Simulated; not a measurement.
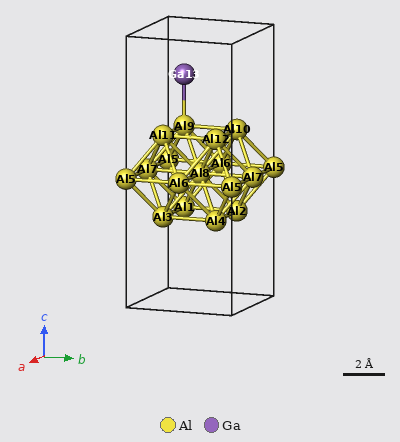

The structure as given in the input (ball-and-stick view of the cell of the calculation, with the vacuum cut short, seen slightly off an axis; atoms are numbered from 1 in the order of the input). An atom can appear more than once, as a periodic image. Near neighbours in the periodic cell (some may lie outside the picture): Al has 8 Al at 2.82 to 2.86 Å; Al has 12 Al at 2.82 to 2.86 Å; Al has 8 Al at 2.82 to 2.86 Å and 1 Ga at 2.59 Å; Ga has 1 Al at 2.59 Å.

**Two runs on Al12Ga**

System: Al12Ga (slab, 13 atoms in the cell).
Method of run 1: DFT LDA, scalar-relativistic, plane waves, PAW, PAW set soft_1, spin-polarised.

The structure derives from an entry of the Crystallography Open Database. Text and figures count atoms from 1; the logs count them from 0 in places.

### Input, run 1
```yaml
crystal:
  lattice:
    - [5.634373102, 0.0, 0.0]
    - [0.0, 5.634373102, 0.0]
    - [0.0, 0.0, 21.1039189491]
  atoms:
    - { symbol: Al, position: [0.25, 0.25, 0.1895382564] }
    - { symbol: Al, position: [0.25, 0.75, 0.1895382564] }
    - { symbol: Al, position: [0.75, 0.25, 0.1895382564] }
    - { symbol: Al, position: [0.75, 0.75, 0.1895382564] }
    - { symbol: Al, position: [0.0, 0.0, 0.2867506898] }
    - { symbol: Al, position: [0.0, 0.5, 0.2867506898] }
    - { symbol: Al, position: [0.5, 0.0, 0.2867506898] }
    - { symbol: Al, position: [0.5, 0.5, 0.2867506898] }
    - { symbol: Al, position: [0.25, 0.25, 0.3840006668] }
    - { symbol: Al, position: [0.25, 0.75, 0.3840006668] }
    - { symbol: Al, position: [0.75, 0.25, 0.3840006668] }
    - { symbol: Al, position: [0.75, 0.75, 0.3840006668] }
    - { symbol: Ga, position: [0.25, 0.25, 0.5067266878], spin: 1.0 }
basis:
  ecutwfc: 420
kpoints:
  mp_grid: { grid: [5, 5, 1] }
hamiltonian:
  xc: lda
  pseudopotentials: { kind: paw, paw: { folder: soft_1 } }
scf:
  occupations: { method: gaussian, width: 0.1 }
output:
  forces: true
  eigenvalues: true
  populations: true
magnetization:
  spin_polarized: true
efield:
  axis: 3
  dipole_correction: true
  ramp_width: 0.04
```

Launched with:
```bash
dft run input.yaml --threads 1 --pin off --max-ram 3072MiB --backend cpu --events-out ev --progress --plain --runs-dir out
```

Hardware: 1 thread of Intel Xeon (Sapphire Rapids), 32 GiB of memory available, shared host.

### Output, shortened to warnings, some set-up lines, iterations and results (run 1)
```
Warning: [file] the record states the generating functional pbe (its physics header spells it `PBE`), which answers neither for hamiltonian.xc's functional nor for the lda family's — results may be inconsistent (PPs are generated against a specific XC)
Warning: [file] the record states the generating functional pbe (its physics header spells it `PBE`), which answers neither for hamiltonian.xc's functional nor for the lda family's — results may be inconsistent (PPs are generated against a specific XC)
WARN: the starting moments were not kept: the SCF closed with an absolute magnetisation of 1.5e-5 μB, where they sum to 1 μB in size (1 site). That is at most 0.1 of that sum. Measured as dr2_m measures the in/out step, that magnetisation stands 8.0e-12 eV from none, at or under the dr2_threshold of 1.0e-7 eV: it is no larger than a step whose dr2_m would equal this threshold. The system may hold …
Basis set: ecut = 420 eV, 13115 PW (Γ)
Symmetry: 8 space group operations
k-points: 6 of 25
Initial density: superposition of atomic densities (neutral atoms: chi_scale 0, normalization atom)
[...]
SCF iter   1: F=—  HF=-9858.854800 eV  |F-HF|=—  |Δ(HF+E_count)|=         —  Δρ=2.03e-2 (↑2.03e-2 ↓1.85e-2)  dr2=1.64e1  dr2_m=1.96e0  M=0.084 μB ∫|m|=0.094 μB  β_m=0.30  …
SCF iter   2: F=—  HF=-9857.295334 eV  |F-HF|=—  |Δ(HF+E_count)|=    1.56e0  Δρ=1.41e-2 (↑1.34e-2 ↓1.41e-2)  dr2=1.47e1  dr2_m=9.64e-1  M=0.089 μB ∫|m|=0.113 μB  β_m=0.30  …
SCF iter   3: F=—  HF=-9856.777069 eV  |F-HF|=—  |Δ(HF+E_count)|=   5.18e-1  Δρ=1.01e-2 (↑1.01e-2 ↓9.29e-3)  dr2=2.46e0  dr2_m=4.83e-1  M=0.037 μB ∫|m|=0.053 μB  β_m=0.30  …
SCF iter   4: F=—  HF=-9856.294258 eV  |F-HF|=—  |Δ(HF+E_count)|=   4.83e-1  Δρ=6.45e-3 (↑6.45e-3 ↓6.39e-3)  dr2=1.69e-1  dr2_m=2.40e-1  M=0.031 μB ∫|m|=0.050 μB  β_m=0.30  …
SCF iter   5: F=—  HF=-9856.282810 eV  |F-HF|=—  |Δ(HF+E_count)|=   1.14e-2  Δρ=4.52e-3 (↑4.46e-3 ↓4.52e-3)  dr2=2.33e-2  dr2_m=1.20e-1  M=0.024 μB ∫|m|=0.040 μB  β_m=0.30  …
[... 7 lines ...]
SCF iter  13: F=—  HF=-9856.293938 eV  |F-HF|=—  |Δ(HF+E_count)|=   5.34e-8  Δρ=1.95e-6 (↑1.72e-6 ↓1.95e-6)  dr2=3.39e-8  dr2_m=1.75e-8  M=0.000 μB ∫|m|=0.000 μB  β_m=0.66  …
SCF iter  14: F=—  HF=-9856.293938 eV  |F-HF|=—  |Δ(HF+E_count)|=   5.77e-8  Δρ=1.08e-6 (↑9.01e-7 ↓1.08e-6)  dr2=2.94e-9  dr2_m=5.69e-9  M=0.000 μB ∫|m|=0.000 μB  β_m=0.82  …
SCF iter  15: F=—  HF=-9856.293938 eV  |F-HF|=—  |Δ(HF+E_count)|=   2.39e-8  Δρ=3.66e-7 (↑3.60e-7 ↓3.66e-7)  dr2=3.63e-9  dr2_m=5.88e-10  M=0.000 μB ∫|m|=0.000 μB  β_m=0.72  …
SCF iter  16: F=-9856.293938 eV  HF=-9856.293938 eV  |F-HF|=2.73e-11  |Δ(HF+E_count)|=   1.69e-9  Δρ=7.10e-8 (↑7.10e-8 ↓6.88e-8)  dr2=3.33e-11  dr2_m=2.84e-11  M=0.000 μB …
SCF 1 converged in 16 iterations: F = -9856.293938 eV  dr2 = 3.33e-11
WARN: the starting moments were not kept: the SCF closed with an absolute magnetisation of 1.5e-5 μB, where they sum to 1 μB in size (1 site). That is at most 0.1 of that sum. Measured as dr2_m measures the in/out step, that magnetisation stands 8.0e-12 eV from none, at or under the dr2_threshold …
SCF converged after 16 iterations
Magnetization: 0.0000 μB (24.5000 up, 24.5000 down)
Absolute magnetization: 0.0000 μB (∫|ρ↑−ρ↓|, with the PAW one-centre terms)
Spin contamination: 0.0000 ħ² per cell (⟨S²⟩ above its minimum at these occupations)
Per-site moments (μB) at R_I (Å): [(1.8327298465984412e-6, 1.1620894522874998), (-4.15449051132595e-7, 1.1620894522874998), (-4.154490510947319e-7, 1.1620894522874998), (1.3404833259447117e-7, 1.1620894522874998), (9.95471401673357e-8, 1.1620894522875), (9.954714023903928e-8, 1.1620894522875), …
Free energy (F): -9856.293938 eV
Harris-Foulkes:  -9856.293938 eV  (|F-HF|=2.73e-11)
Internal energy: -9856.275845 eV  (E = F + TS)
[...]
```

The input of run 2 differs as follows (lines with − go, lines with + come):
```diff
-    - { symbol: Ga, position: [0.25, 0.25, 0.5067266878], spin: 1.0 }
+    - { symbol: Ga, position: [0.3333333333, 0.3333333333, 0.5067266878], spin: 1.0 }
```

Predict how the results change.

With the same functional and potentials, run 2 lies 6.8 meV per atom lower. The largest force goes from 0.499 to 0.581 eV/Å. The work function goes from 4.09 to 4.03 eV. The number of SCF iterations is the same. The irreducible k-points go from 6 to 9. On the same kind of shared host run 2 took about 1.5 times as long.

### Output, shortened to warnings, some set-up lines, iterations and results (run 2)
```
Warning: [file] the record states the generating functional pbe (its physics header spells it `PBE`), which answers neither for hamiltonian.xc's functional nor for the lda family's — results may be inconsistent (PPs are generated against a specific XC)
Warning: [file] the record states the generating functional pbe (its physics header spells it `PBE`), which answers neither for hamiltonian.xc's functional nor for the lda family's — results may be inconsistent (PPs are generated against a specific XC)
WARN: the starting moments were not kept: the SCF closed with an absolute magnetisation of 1.2e-5 μB, where they sum to 1 μB in size (1 site). That is at most 0.1 of that sum. Measured as dr2_m measures the in/out step, that magnetisation stands 5.0e-12 eV from none, at or under the dr2_threshold of 1.0e-7 eV: it is no larger than a step whose dr2_m would equal this threshold. The system may hold …
Basis set: ecut = 420 eV, 13115 PW (Γ)
Symmetry: 2 space group operations
k-points: 9 of 25 (time reversal used)
Initial density: superposition of atomic densities (neutral atoms: chi_scale 0, normalization atom)
[...]
SCF iter   1: F=—  HF=-9858.916933 eV  |F-HF|=—  |Δ(HF+E_count)|=         —  Δρ=2.02e-2 (↑2.02e-2 ↓1.85e-2)  dr2=1.62e1  dr2_m=1.96e0  M=0.075 μB ∫|m|=0.086 μB  β_m=0.30  …
SCF iter   2: F=—  HF=-9857.324885 eV  |F-HF|=—  |Δ(HF+E_count)|=    1.59e0  Δρ=1.40e-2 (↑1.34e-2 ↓1.40e-2)  dr2=1.36e1  dr2_m=9.64e-1  M=0.067 μB ∫|m|=0.102 μB  β_m=0.30  …
SCF iter   3: F=—  HF=-9856.790789 eV  |F-HF|=—  |Δ(HF+E_count)|=   5.34e-1  Δρ=9.97e-3 (↑9.97e-3 ↓9.26e-3)  dr2=1.94e0  dr2_m=4.83e-1  M=0.024 μB ∫|m|=0.049 μB  β_m=0.30  …
SCF iter   4: F=—  HF=-9856.390236 eV  |F-HF|=—  |Δ(HF+E_count)|=   4.01e-1  Δρ=6.50e-3 (↑6.50e-3 ↓6.40e-3)  dr2=1.39e-1  dr2_m=2.40e-1  M=0.023 μB ∫|m|=0.047 μB  β_m=0.30  …
SCF iter   5: F=—  HF=-9856.372566 eV  |F-HF|=—  |Δ(HF+E_count)|=   1.77e-2  Δρ=4.52e-3 (↑4.45e-3 ↓4.52e-3)  dr2=1.89e-2  dr2_m=1.20e-1  M=0.020 μB ∫|m|=0.037 μB  β_m=0.30  …
[... 7 lines ...]
SCF iter  13: F=—  HF=-9856.382266 eV  |F-HF|=—  |Δ(HF+E_count)|=   1.83e-8  Δρ=1.48e-6 (↑1.48e-6 ↓1.47e-6)  dr2=1.73e-8  dr2_m=1.08e-8  M=0.000 μB ∫|m|=0.000 μB  β_m=0.67  …
SCF iter  14: F=—  HF=-9856.382266 eV  |F-HF|=—  |Δ(HF+E_count)|=   2.92e-8  Δρ=7.82e-7 (↑6.80e-7 ↓7.82e-7)  dr2=2.03e-9  dr2_m=2.98e-9  M=0.000 μB ∫|m|=0.000 μB  β_m=0.78  …
SCF iter  15: F=—  HF=-9856.382266 eV  |F-HF|=—  |Δ(HF+E_count)|=   1.07e-8  Δρ=3.01e-7 (↑3.01e-7 ↓2.82e-7)  dr2=2.16e-9  dr2_m=3.35e-10  M=0.000 μB ∫|m|=0.000 μB  β_m=0.68  …
SCF iter  16: F=-9856.382266 eV  HF=-9856.382266 eV  |F-HF|=2.73e-11  |Δ(HF+E_count)|=  6.62e-10  Δρ=6.33e-8 (↑6.33e-8 ↓5.43e-8)  dr2=1.86e-11  dr2_m=1.98e-11  M=0.000 μB …
SCF 1 converged in 16 iterations: F = -9856.382266 eV  dr2 = 1.86e-11
WARN: the starting moments were not kept: the SCF closed with an absolute magnetisation of 1.2e-5 μB, where they sum to 1 μB in size (1 site). That is at most 0.1 of that sum. Measured as dr2_m measures the in/out step, that magnetisation stands 5.0e-12 eV from none, at or under the dr2_threshold …
SCF converged after 16 iterations
Magnetization: 0.0000 μB (24.5000 up, 24.5000 down)
Absolute magnetization: 0.0000 μB (∫|ρ↑−ρ↓|, with the PAW one-centre terms)
Spin contamination: 0.0000 ħ² per cell (⟨S²⟩ above its minimum at these occupations)
Per-site moments (μB) at R_I (Å): [(1.2492116319465697e-6, 1.1620894522874998), (-3.0774540613105744e-7, 1.1620894522874998), (-3.077454060855174e-7, 1.1620894522874998), (-1.4470984231883306e-7, 1.1620894522874998), (-1.0220429231163678e-8, 1.1620894522875), (-4.73205486157939e-8, …
Free energy (F): -9856.382266 eV
Harris-Foulkes:  -9856.382266 eV  (|F-HF|=2.73e-11)
[...]
```

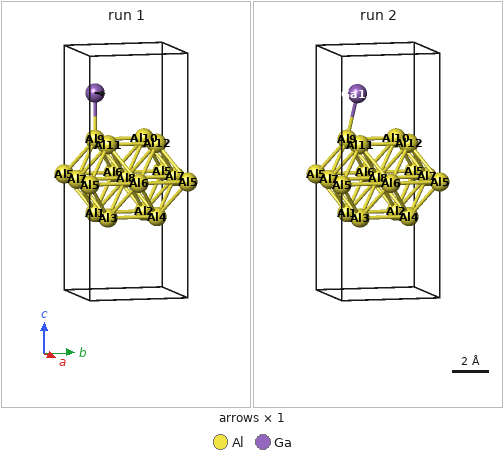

The two input geometries at one scale (ball-and-stick view of the cell of the calculation, with the vacuum cut short, seen slightly off an axis). The black arrows on the first give the shifts of the atoms relative to the cell, at true length. The atom that moves furthest is Ga13 (0.66 Å). Al stays in place. The cell doesn't change. Among the contacts that change: Al9–Ga13 2.590 → 2.674 Å.

### The two runs side by side

```csv
quantity,run 1,run 2
outcome,converged,converged
free energy per atom (eV),−758.1765,−758.1833
"energy per atom, smearing taken to zero (eV)",−758.1758,−758.1826
gap on the mesh (eV),0.00,0.00
net moment of the cell (μB),0.00,0.00
absolute moment of the cell (μB),0.00,0.00
work function (eV),4.09,4.03
largest force (eV/Å),0.499,0.581
SCF iterations,16,16
irreducible k-points,6,9
plane waves at Γ,13115,13115
wall time (shared host),39 s,60 s
```

For both runs: Warnings: the PAW datasets were made with another functional; some starting moments were not kept.
